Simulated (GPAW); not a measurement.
```cif
data_structure
_symmetry_space_group_name_H-M 'P 1'
_symmetry_Int_Tables_number 1
_cell_length_a 6.1774
_cell_length_b 6.1774
_cell_length_c 6.1774
_cell_angle_alpha 90.000
_cell_angle_beta 90.000
_cell_angle_gamma 90.000
_cell_volume 235.73
loop_
_atom_site_label
_atom_site_type_symbol
_atom_site_fract_x
_atom_site_fract_y
_atom_site_fract_z
_atom_site_occupancy
Zn1 Zn 0.50000 0.00000 0.00000 1
Zn2 Zn 0.00000 0.50000 0.00000 1
Zn3 Zn 0.00000 0.00000 0.50000 1
Zn4 Zn 0.50000 0.50000 0.50000 1
Ca1 Ca 0.00000 0.00000 0.00000 1
Ca2 Ca 0.00000 0.50000 0.50000 1
Ca3 Ca 0.50000 0.00000 0.50000 1
Ca4 Ca 0.50000 0.50000 0.00000 1
```

Space group Fm-3m; a structure from a database of computed crystals, not necessarily the ambient phase.

These are results of GPAW, Kohn-Sham DFT of a periodic cell, BLYP, PAW data sets made by gpaw-setup for the functional, not measurements.

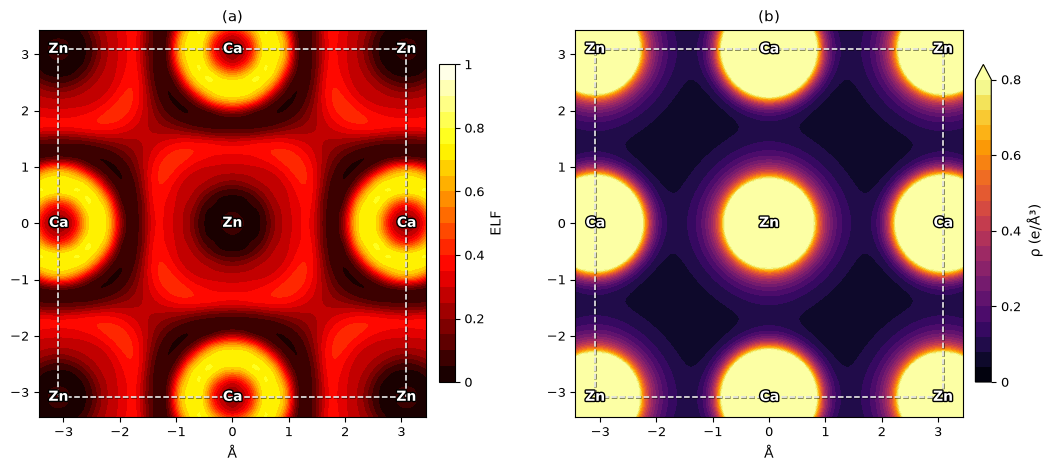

CaZn. (a) electron localisation function; (b) valence pseudo-density on the (010) plane of the conventional cell.

In a PAW calculation such maps are meaningful between the atoms, not at the nuclei.

### Read the bonding off the picture.

The section cuts through Zn and Ca sites. Ca–Zn (3.09 Å): the density is about 0.11 e/Å³ at the midpoint; the ELF is about 0.20 at the midpoint: no shared electron pair shows on this line. Between the atoms the lowest density in this plane is 0.05 e/Å³. The features right at Ca lie inside the PAW spheres, where the map follows smoothed inner orbitals and isn't to be read closely.

Cost: the GPAW run behind this (8 atoms in its input) took 51 s (wall time) on one thread of AMD EPYC 9R45 (Zen 5). The host was shared with other jobs, which can slow a run.
